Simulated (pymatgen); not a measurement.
# MnV₂O₆: X-ray and neutron lines compared

MnV₂O₆, monoclinic, space group C2/m (No. 12), a = 9.289 Å, b = 3.535 Å, c = 6.763 Å and β = 112.6°. Both patterns were computed from this one structure by kinematic theory, for Cu Kα₁ radiation (1.5406 Å) and neutrons of 2.52 Å (nuclear scattering alone). The axis Q = 4π sin θ/λ doesn’t depend on the wavelength, so lines of the same planes stand at the same place.

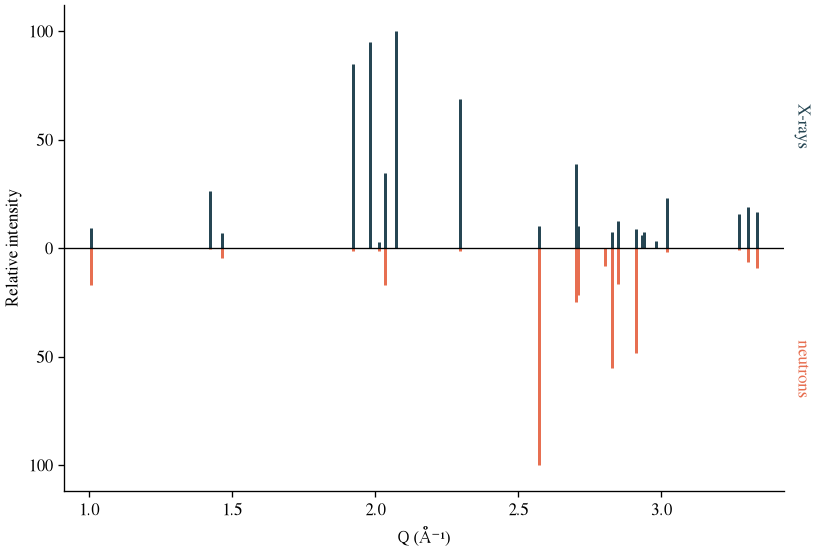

In the range that both cover, (201) (d = 3.031 Å) is the strongest line with X-rays and (112̄) (d = 2.443 Å) with neutrons. (112̄) goes from 10 % with X-rays to 100 % with neutrons. (110) goes from 85 % with X-rays to 1 % with neutrons. X-rays scatter from electrons, so Mn with 25 of them outweighs O with 8, and the atoms' scattering falls off towards high Q. Neutrons scatter from nuclei, without such a fall-off, and with scattering lengths that have nothing to do with the number of electrons: −3.7 fm for Mn, −0.4 fm for V and 5.8 fm for O. The negative sign of Mn and V means a phase opposite to that of the other nuclei. The X-ray pattern was computed with a B factor of 0.9 Å², the neutron pattern with B factors of 0.9 to 1.2 Å². Both patterns are scaled to their strongest line in the range shown; lines under about 1 % are missing.

Run times and hardware (pymatgen, MnV2O6), all on 1 thread of Arm Neoverse V1, shared host:

| run | wall time |
| --- | --- |
| X-ray powder pattern | 1.6 s |
| neutron powder pattern | 1.6 s |
